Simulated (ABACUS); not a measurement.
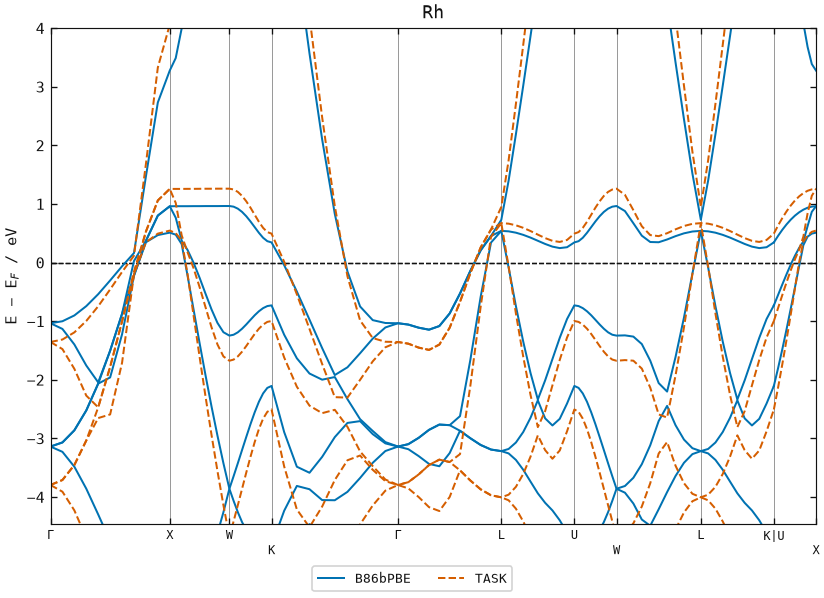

Band structures of fcc Rh, space group Fm-3m (No. 225), 1 atom in the primitive cell (cubic a = 3.796 Å), by two methods on the same cell. Each is counted from its own Fermi level.

Q: What changes from one method to the other?

A: Both give a metal. Levels within 1 eV of the Fermi level differ by 0.17 eV on average and by 0.34 eV at most (between W and K). Filled levels 1 to 5 eV under it lie 0.67 eV deeper on average in TASK than in B86bPBE.

Settings. B86bPBE: PseudoDojo NC SR 0.5 PBE standard, no spin polarisation, no spin-orbit coupling, 1211 eV cutoff, Fermi-Dirac smearing of 0.05 eV (ABACUS). TASK: SG15 ONCV 1.2 PBE, no spin polarisation, no spin-orbit coupling, 1401 eV cutoff, Fermi-Dirac smearing of 0.05 eV (ABACUS 3.10.1).

The density is read from an earlier self-consistent run, whose mesh may be coarse. The potentials were made for another functional.

Wall time of the runs: B86bPBE band structure, 3 s on 4 MPI ranks of Intel Xeon Platinum 8375C (Ice Lake); TASK band structure, 30 s on 4 MPI ranks of Intel Xeon Platinum 8175M (Skylake/Cascade Lake). Each time covers all that its run computed. The hosts were shared, so the times are rough.
